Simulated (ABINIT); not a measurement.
# Beyond one shot: CaF2 (Fluorite), part 3 of 3

Aim: iterate the self-energy on CaF2 (Fluorite) and follow the gap from cycle to cycle.

ABINIT 10.8.3; LDA and many-body steps on it, plane waves. Known limits of the many-body steps: not at the basis limit; coarse k mesh.

So far. Step 10 (evGW, cycle 1): Against G0W0 in ABINIT (4×4×4 mesh, 38 bands, screening to 106.1 eV, Godby-Needs plasmon pole), the gap moves by +1.559 eV. Step 13 (evGW, cycle 2): Against the cycle before, the gap moves by +0.124 eV.

## (15) Screening, 4×4×4 mesh, 38 bands, screening to 106.1 eV

This step: RPA screening on LDA from quasiparticle energies, plane waves, norm-conserving pseudopotentials.

Input file run.abi:

```
acell 3*1.0 Angstrom
rprim 
  0.000000000000 2.731000000000 2.731000000000
  2.731000000000 0.000000000000 2.731000000000
  2.731000000000 2.731000000000 -0.000000000000
ntypat 2
znucl 20 9
natom 3
typat 1 2 2
xred 
  0.000000000000 0.000000000000 0.000000000000
  0.250000000000 0.250000000000 0.250000000000
  0.750000000000 0.750000000000 0.750000000000
pp_dirpath "pseudos"
pseudos "Ca.upf, F.upf"
ecut 36
ngkpt 4 4 4
nshiftk 1
shiftk 0 0 0
kptopt 1
chksymbreak 0
istwfk *1
occopt 1
irdwfk 1
optdriver 3
nband 38
ecuteps 3.9
inclvkb 2
awtr 1
symchi 1
irdqps 1
gwcalctyp 10
nqptdm 7
qptdm 
  0.2500000000 0.0000000000 0.0000000000
  0.5000000000 0.0000000000 0.0000000000
  0.2500000000 0.2500000000 0.0000000000
  0.5000000000 0.2500000000 0.0000000000
  -0.2500000000 0.2500000000 0.0000000000
  0.5000000000 0.5000000000 0.0000000000
  -0.2500000000 0.5000000000 0.2500000000
indata_prefix "in"
outdata_prefix "out"
tmpdata_prefix "tmp"
```

Input file mrgscr.stdin:

```
2
merged
q0_SCR
out_SCR
1
```

Run with:

```
> OMP_NUM_THREADS=1 mpirun -n 4 abinit run.abi > log; mrgscr < mrgscr.stdin
```

Numbers of over 12 decimals in the logs are rounded to 6 here.

What it wrote:

```text
.Version 10.8.3 of ABINIT. v10.8.2 released Aug 2026.

 Symmetries : space group Fm -3 m (#225); Bravais cF (face-center cubic)
[... echo of the input left out ...]
== DATASET  1 ==================================================================
-   mpi_nproc: 4, omp_nthreads: 1 (-1 if OMP is not activated)

--- !DatasetInfo
iteration_state: {dtset: 1, }
dimensions: {natom: 3, nkpt: 8, mband: 38, nsppol: 1, nspinor: 1, nspden: 1, mpw: 2874, }
cutoff_energies: {ecut:  36.0, pawecutdg:  -1.0, }
[...]
q-point number  1        q = ( 0.250000, 0.000000, 0.000000) [r.l.u.]
--------------------------------------------------------------------------------
[... chi0 elements left out ...]
  Average fulfillment of the sum rule on Im[epsilon] for q-point    2 :     56.96  [%]

--------------------------------------------------------------------------------
  q-point number  2        q = ( 0.500000, 0.000000, 0.000000) [r.l.u.]
--------------------------------------------------------------------------------
[... chi0 elements left out ...]
  Average fulfillment of the sum rule on Im[epsilon] for q-point    3 :     47.17  [%]

 [... 5 further q-points ...]
```

Run time: 4.1 s. Hardware: 4 MPI ranks of Arm Neoverse V2, shared host; peak memory 0.46 GiB.

This step gave:

* plasma frequency: 28.50 eV
* plane waves in the screening matrix: 113

This screening reads the quasiparticle levels of the cycle before.

## (16) evGW, cycle 3

This step: evGW on LDA, plane waves, norm-conserving pseudopotentials.

Changes to run.abi since step 15:

```diff
@@ -24,12 +24,10 @@
 irdwfk 1
-optdriver 3
+optdriver 4
 nband 38
-ecuteps 3.9
-inclvkb 2
-awtr 1
-symchi 1
-irdqps 1
 gwcalctyp 10
-nqptdm 7
-qptdm 
+ecutsigx 36
+symsigma 1
+nkptgw 8
+kptgw 
+  0.0000000000 0.0000000000 0.0000000000
   0.2500000000 0.0000000000 0.0000000000
@@ -41,2 +39,15 @@
   -0.2500000000 0.5000000000 0.2500000000
+bdgw 
+  7 18
+  7 18
+  7 18
+  7 18
+  7 18
+  7 18
+  7 18
+  7 18
+ecuteps 3.9
+irdscr 1
+ppmodel 1
+irdqps 1
 indata_prefix "in"
```

Run with:

```
> OMP_NUM_THREADS=1 mpirun -n 4 abinit run.abi > log
```

What it wrote:

```text
.Version 10.8.3 of ABINIT. v10.8.2 released Aug 2026.

 Symmetries : space group Fm -3 m (#225); Bravais cF (face-center cubic)
[... echo of the input left out ...]
== DATASET  1 ==================================================================
-   mpi_nproc: 4, omp_nthreads: 1 (-1 if OMP is not activated)

--- !DatasetInfo
iteration_state: {dtset: 1, }
dimensions: {natom: 3, nkpt: 8, mband: 38, nsppol: 1, nspinor: 1, nspden: 1, mpw: 2874, }
cutoff_energies: {ecut:  36.0, pawecutdg:  -1.0, }
[...]
.  kptgw no:  3; Maximum DeltaE = (   0.005   0.000) for band index:  3
[...]
.  kptgw no:  7; Maximum DeltaE = (   0.005  -0.000) for band index:  1
.  kptgw no:  8; Maximum DeltaE = (   0.005  -0.000) for band index:  2

== END DATASET(S) ==============================================================
================================================================================

 -outvars: echo values of variables after computation  --------
           etotal      0.0000000000E+00
            nband          38
             nkpt           8
          spgroup         225
 [... the other variables as echoed above ...]

 Calculation completed.
```

Wall time 18 s (4 MPI ranks); peak memory 0.96 GiB; 70 s of CPU time.

Numbers from this step:

| Property | Result |
| --- | --- |
| quasiparticle gap on the mesh | 12.43 eV |
| gap of the density functional on the mesh | 6.948 eV |
| k of the valence top | 0.5, 0.5, 0 |
| k of the conduction bottom | 0, 0, 0 |
| least direct quasiparticle gap on the computed points | 12.75 eV |

Against the cycle before, the gap moves by +0.014 eV.

## (17) Screening, 4×4×4 mesh, 38 bands, screening to 106.1 eV

This step: RPA screening on LDA, plane waves, norm-conserving pseudopotentials.

Input file run.abi:

```
acell 3*1.0 Angstrom
rprim 
  0.000000000000 2.731000000000 2.731000000000
  2.731000000000 0.000000000000 2.731000000000
  2.731000000000 2.731000000000 -0.000000000000
ntypat 2
znucl 20 9
natom 3
typat 1 2 2
xred 
  0.000000000000 0.000000000000 0.000000000000
  0.250000000000 0.250000000000 0.250000000000
  0.750000000000 0.750000000000 0.750000000000
pp_dirpath "pseudos"
pseudos "Ca.upf, F.upf"
ecut 36
ngkpt 4 4 4
nshiftk 1
shiftk 0 0 0
kptopt 1
chksymbreak 0
istwfk *1
occopt 1
irdwfk 1
optdriver 3
nband 38
ecuteps 3.9
inclvkb 2
awtr 1
symchi 1
gwcalctyp 10
mbpt_sciss 6.538 eV
nqptdm 1
qptdm 
  0 0 0
indata_prefix "in"
outdata_prefix "out"
tmpdata_prefix "tmp"
```

What it wrote:

```text
.Version 10.8.3 of ABINIT. v10.8.2 released Aug 2026.

 Symmetries : space group Fm -3 m (#225); Bravais cF (face-center cubic)
[... echo of the input left out ...]
== DATASET  1 ==================================================================
-   mpi_nproc: 4, omp_nthreads: 1 (-1 if OMP is not activated)

--- !DatasetInfo
iteration_state: {dtset: 1, }
dimensions: {natom: 3, nkpt: 8, mband: 38, nsppol: 1, nspinor: 1, nspden: 1, mpw: 2874, }
cutoff_energies: {ecut:  36.0, pawecutdg:  -1.0, }
[...]
[... chi0 elements left out ...]
 For q-point:  0.000010 0.000020 0.000030
  dielectric constant =   1.8480
  dielectric constant without local fields =   1.9463

  Average fulfillment of the sum rule on Im[epsilon] for q-point    1 :     37.02  [%]
[... wings left out ...]
== END DATASET(S) ==============================================================
================================================================================

 -outvars: echo values of variables after computation  --------
           etotal      0.0000000000E+00
            nband          38
             nkpt           8
          spgroup         225
 [... the other variables as echoed above ...]

 Calculation completed.
```

Elapsed: 2.7 s, on 4 MPI ranks; peak memory 0.13 GiB.

This step gave:

```yaml
eps_infinity_with_local_fields_on_this_mesh_along_the_program_s_q_direction: 1.848
the_same_without_local_fields: 1.946
plasma_frequency: 28.50 eV
plane_waves_in_the_screening_matrix: 113
```

This screening uses the functional's bands under a rigid shift, the mean opening of the cycle before.

## (18) Screening, 4×4×4 mesh, 38 bands, screening to 106.1 eV

This step: RPA screening on LDA from quasiparticle energies, plane waves, norm-conserving pseudopotentials.

Changes to run.abi since step 17:

```diff
@@ -30,7 +30,13 @@
 symchi 1
+irdqps 1
 gwcalctyp 10
-mbpt_sciss 6.538 eV
-nqptdm 1
+nqptdm 7
 qptdm 
-  0 0 0
+  0.2500000000 0.0000000000 0.0000000000
+  0.5000000000 0.0000000000 0.0000000000
+  0.2500000000 0.2500000000 0.0000000000
+  0.5000000000 0.2500000000 0.0000000000
+  -0.2500000000 0.2500000000 0.0000000000
+  0.5000000000 0.5000000000 0.0000000000
+  -0.2500000000 0.5000000000 0.2500000000
 indata_prefix "in"
```

mrgscr.stdin is that of step 15.

Run with:

```
> OMP_NUM_THREADS=1 mpirun -n 4 abinit run.abi > log; mrgscr < mrgscr.stdin
```

What it wrote:

```text
.Version 10.8.3 of ABINIT. v10.8.2 released Aug 2026.

 Symmetries : space group Fm -3 m (#225); Bravais cF (face-center cubic)
[... echo of the input left out ...]
== DATASET  1 ==================================================================
-   mpi_nproc: 4, omp_nthreads: 1 (-1 if OMP is not activated)

--- !DatasetInfo
iteration_state: {dtset: 1, }
dimensions: {natom: 3, nkpt: 8, mband: 38, nsppol: 1, nspinor: 1, nspden: 1, mpw: 2874, }
cutoff_energies: {ecut:  36.0, pawecutdg:  -1.0, }
[...]
q-point number  1        q = ( 0.250000, 0.000000, 0.000000) [r.l.u.]
--------------------------------------------------------------------------------
[... chi0 elements left out ...]
  Average fulfillment of the sum rule on Im[epsilon] for q-point    2 :     56.98  [%]

--------------------------------------------------------------------------------
  q-point number  2        q = ( 0.500000, 0.000000, 0.000000) [r.l.u.]
--------------------------------------------------------------------------------
[... chi0 elements left out ...]
  Average fulfillment of the sum rule on Im[epsilon] for q-point    3 :     47.19  [%]

 [... 5 further q-points ...]
```

The job ended after 4.3 s (4 MPI ranks; peak memory 0.46 GiB).

This step gave:

```yaml
plasma_frequency: 28.50 eV
plane_waves_in_the_screening_matrix: 113
```

This screening reads the quasiparticle levels of the cycle before.

## (19) evGW, cycle 4

This step: evGW on LDA, plane waves, norm-conserving pseudopotentials.

Changes to run.abi since step 18:

```diff
@@ -24,12 +24,10 @@
 irdwfk 1
-optdriver 3
+optdriver 4
 nband 38
-ecuteps 3.9
-inclvkb 2
-awtr 1
-symchi 1
-irdqps 1
 gwcalctyp 10
-nqptdm 7
-qptdm 
+ecutsigx 36
+symsigma 1
+nkptgw 8
+kptgw 
+  0.0000000000 0.0000000000 0.0000000000
   0.2500000000 0.0000000000 0.0000000000
@@ -41,2 +39,15 @@
   -0.2500000000 0.5000000000 0.2500000000
+bdgw 
+  7 18
+  7 18
+  7 18
+  7 18
+  7 18
+  7 18
+  7 18
+  7 18
+ecuteps 3.9
+irdscr 1
+ppmodel 1
+irdqps 1
 indata_prefix "in"
```

Run with:

```
> OMP_NUM_THREADS=1 mpirun -n 4 abinit run.abi > log
```

What it wrote:

```text
.Version 10.8.3 of ABINIT. v10.8.2 released Aug 2026.

 Symmetries : space group Fm -3 m (#225); Bravais cF (face-center cubic)
[... echo of the input left out ...]
== DATASET  1 ==================================================================
-   mpi_nproc: 4, omp_nthreads: 1 (-1 if OMP is not activated)

--- !DatasetInfo
iteration_state: {dtset: 1, }
dimensions: {natom: 3, nkpt: 8, mband: 38, nsppol: 1, nspinor: 1, nspden: 1, mpw: 2874, }
cutoff_energies: {ecut:  36.0, pawecutdg:  -1.0, }
[...]
.  kptgw no:  3; Maximum DeltaE = (   0.000   0.000) for band index:  1
[...]
.  kptgw no:  7; Maximum DeltaE = (   0.001  -0.000) for band index:  1
.  kptgw no:  8; Maximum DeltaE = (   0.001   0.000) for band index:  1

== END DATASET(S) ==============================================================
================================================================================

 -outvars: echo values of variables after computation  --------
           etotal      0.0000000000E+00
            nband          38
             nkpt           8
          spgroup         225
 [... the other variables as echoed above ...]

 Calculation completed.
```

The job ended after 18 s (4 MPI ranks; peak memory 0.96 GiB).

Numbers from this step:

| Property | Result |
| --- | --- |
| quasiparticle gap on the mesh | 12.44 eV |
| gap of the density functional on the mesh | 6.948 eV |
| k of the valence top | 0.5, 0.5, 0 |
| k of the conduction bottom | 0, 0, 0 |
| least direct quasiparticle gap on the computed points | 12.75 eV |

Against the cycle before, the gap moves by +0.001 eV.

## (20) The runs together

Times are wall times on 4 MPI ranks of Arm Neoverse V2, shared host, good to a factor of about two. A run's time includes the screening step that it read.

```csv
run,mesh,bands,screening cutoff (eV),DFT gap (eV),gap on the mesh (eV),direct (eV),ε∞ used,time
G0W0,4×4×4,38,106.1,6.948,10.737,11.043,2.22,7.9 s
"evGW0, cycle 1",4×4×4,38,106.1,6.948,11.409,11.726,2.22,22 s
"evGW0, cycle 2",4×4×4,38,106.1,6.948,11.334,11.641,2.22,23 s
"evGW0, cycle 3",4×4×4,38,106.1,6.948,11.328,11.637,2.22,23 s
"evGW, cycle 1",4×4×4,38,106.1,6.948,12.296,12.608,1.89,24 s
"evGW, cycle 2",4×4×4,38,106.1,6.948,12.420,12.731,1.85,24 s
"evGW, cycle 3",4×4×4,38,106.1,6.948,12.434,12.745,1.85,24 s
"evGW, cycle 4",4×4×4,38,106.1,6.948,12.435,12.746,1.85,25 s
```

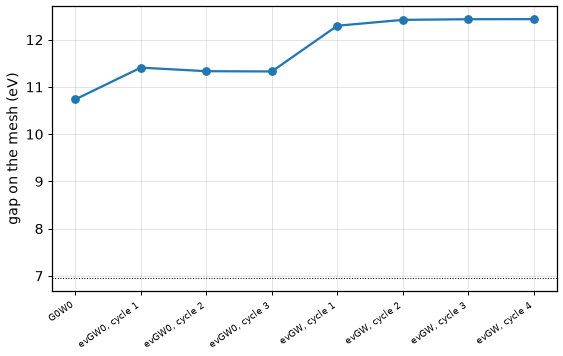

The gap through the cycles; the dotted line is the starting gap.

## (21) What came out

* G0W0: 10.737 eV
* evGW0, cycle 1: 11.409 eV
* evGW0, cycle 2: 11.334 eV
* evGW0, cycle 3: 11.328 eV
* evGW, cycle 1: 12.296 eV
* evGW, cycle 2: 12.420 eV
* evGW, cycle 3: 12.434 eV
* evGW, cycle 4: 12.435 eV
* known limits: not at the basis limit; coarse k mesh

In words: Only the bands that the input lists are updated; the others, empty or deep, keep the functional's energies or take a rigid shift. The evGW loop starts from the last levels of evGW0, so its cycles and time come on top of those. evGW0 ends at 11.33 eV, +0.59 eV from G0W0, after 3 cycles that took 53 s beside the first screening; the last moved the gap by 0.006 eV. evGW ends at 12.44 eV, +1.70 eV from G0W0, after 4 cycles that took 98 s beside the first screening; the last moved the gap by 0.001 eV. The first cycle of evGW0 takes the full correction, without the factor Z, so it overshoots the one-shot value. Bands and cutoff are finite, so the gap is not at the basis limit. The miss can reach some tenths of an eV and take either sign; the mesh is an error of its own. The 4×4×4 mesh is coarse for this cell, which bears on the long-range parts of exchange and screening. In the updated screening the q = 0 part is built from Kohn-Sham bands under a rigid shift, the other q from the quasiparticle levels.

[Paths, hosts, dates, memory and timing lines, banners, echoed tables and standing remarks are left out of the program output.]

[Logs are printed without paths, hosts, clocks, repeated set-up lines and the standing remarks that a program may print on its own settings, such as how far it seeks lower states.]

[Runs of the session that timed out or met a known fault of the program may be left out.]

[Hosts, paths, dates, database ids (printed as entryN), source tags and the programs' standing remarks are cut or masked in the printed files.]

[G0W0 gaps are taken among the corrected bands and points alone; a level outside them can change the order at an edge.]

[Where the unnamed code stands beside ABINIT at settings called matched, ABINIT's density can come from a denser mesh and the files from another edition; pairs whose starting gaps differed by over 0.03 eV were left out, so agreement reads better than it is.]
